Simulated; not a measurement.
# How the magnetic order of NiHO₂ melts

NiHO₂ in the monoclinic space group Cm, a = 5.352 Å, b = 2.853 Å, c = 4.549 Å and β = 104.5°. Classical Heisenberg spins (600 of them), simulated by Monte Carlo with exchange couplings computed with PBEsol with a Hubbard term (U − J = 7.8 eV on Ni, a chosen value on which the result depends).

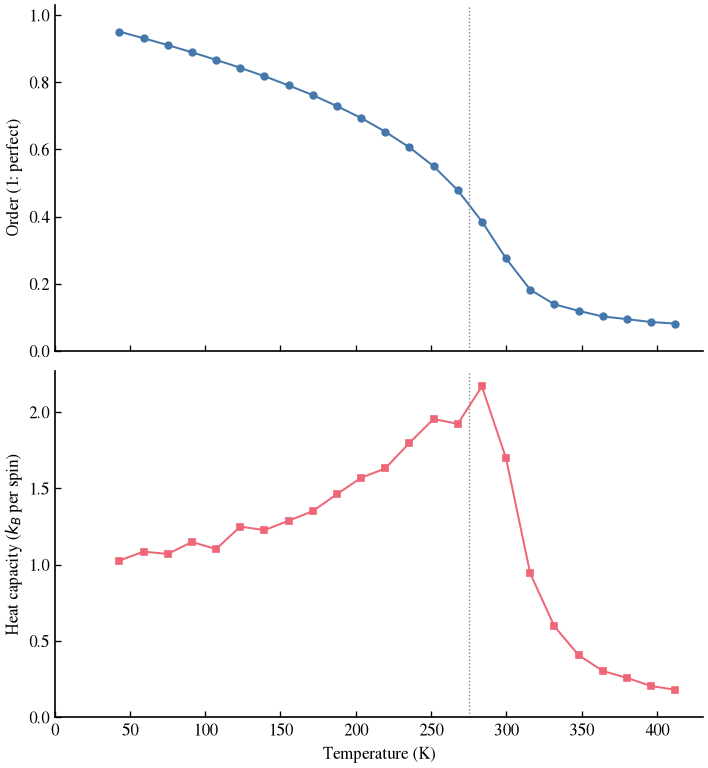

The heat capacity peaks near 275 K, where the ferromagnetic order breaks down. Mean-field theory with the same couplings puts the transition at 352 K, about 30 % higher, because it leaves out the fluctuations of neighbouring spins. Couplings and temperature belong to the order that was computed; the real material may order differently. Above the peak a little order remains because the simulated piece of crystal is finite, and the scatter of the points is statistical. Towards low temperature the heat capacity tends to one k_B per spin, not to zero: the spins are classical vectors.

The structure is taken as given: this run doesn't tell whether it is the form that the compound takes at room conditions.

Cost of the run (SCF, exchange couplings and bands, from a saved state, PBEsol+U, spin-polarised, NiHO2, 4 atoms, k-mesh 12×12×6, cutoff 420 eV): 16 min of wall time on 2 threads of Arm Neoverse V1, shared host. The earlier runs whose files it reads are not counted.
